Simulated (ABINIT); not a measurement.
Two runs on WS2 (Tungstenite).

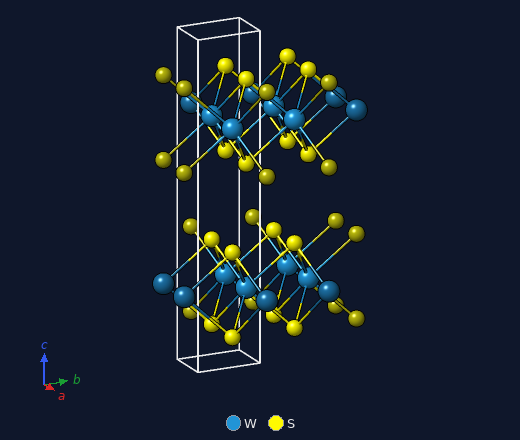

The structure (tungsten blue, sulfur yellow). 2×2×1 cells are drawn. Some periodic images of atoms are drawn too.

```
W S
1.0
     3.15320    0.00000    0.00000
    -1.57660    2.73075    0.00000
     0.00000    0.00000   12.32300
W S
2 4
Direct
  0.33333 0.66667 0.25000
  0.66667 0.33333 0.75000
  0.33333 0.66667 0.62250
  0.66667 0.33333 0.12250
  0.33333 0.66667 0.87750
  0.66667 0.33333 0.37750
```

The cell and positions come from the Crystallography Open Database and are kept as given unless a step says otherwise. Spin-orbit coupling is left out unless a run names it.

The first (ABINIT, G0W0 on LDA, norm-conserving files, 3×3×1 mesh, 346 bands, screening to 179.6 eV, Godby-Needs plasmon pole) moved the gap on the mesh from 1.26 eV to 1.99 eV.

**Question.** What gap does the second give (ABINIT, evGW on LDA, norm-conserving files, 3×3×1 mesh, 346 bands, screening to 179.6 eV, Godby-Needs plasmon pole, carried to self-consistency)?

2.14 eV, that is +0.15 eV from the first. Updating W too weakens the screening and widens the gap further.

A denser mesh or path gives a starting gap of 0.91 eV: the GW mesh misses a band edge, so its gaps are not the fundamental one.

The 3×3×1 mesh is coarse for this cell, which bears on the long-range parts of exchange and screening.

Wall times in the study that this comes from, which may hold more runs than are used here (ABINIT, LDA, WS2, 6 atoms, cutoff 29 Ha), on shared hosts:

| run | k-mesh | bands | screening cutoff | frequencies | hardware | runs | wall time |
| --- | --- | --- | --- | --- | --- | --- | --- |
| SCF | 6×6×2 | – | – | – | 4 MPI ranks of Arm Neoverse V1 | 1 | 37 s |
| states at fixed density | 3×3×1 | 380 | – | – | 3 MPI ranks of Arm Neoverse V1 | 1 | 2.5 min |
| screening | 3×3×1 | 346 | 6.6 Ha | plasmon pole | 4 MPI ranks of Arm Neoverse V1 | 1 | 83 s |
| G0W0 self-energy | 3×3×1 | 346 | 6.6 Ha | plasmon pole | 4 MPI ranks of Arm Neoverse V1 | 1 | 42 s |
| screening, one cycle | 3×3×1 | 346 | 6.6 Ha | plasmon pole | 4 MPI ranks of Arm Neoverse V1 | 4 | 37 to 53 s each |
| evGW self-energy, one cycle | 3×3×1 | 346 | 6.6 Ha | plasmon pole | 4 MPI ranks of Arm Neoverse V1 | 2 | 5.9 min each |

Each time is that of one step. Some steps read the files of earlier runs, which need not all be listed here.

[Paths, hosts, dates, memory and timing lines, banners, echoed tables and standing remarks are left out of the program output.]

[Logs are printed without paths, hosts, clocks, repeated set-up lines and the standing remarks that a program may print on its own settings, such as how far it seeks lower states.]

[Runs of the session that timed out or met a known fault of the program may be left out.]

[Hosts, paths, dates, database ids (printed as entryN), source tags and the programs' standing remarks are cut or masked in the printed files.]

[G0W0 gaps are taken among the corrected bands and points alone; a level outside them can change the order at an edge.]

[Where the unnamed code stands beside ABINIT at settings called matched, ABINIT's density can come from a denser mesh and the files from another edition; pairs whose starting gaps differed by over 0.03 eV were left out, so agreement reads better than it is.]
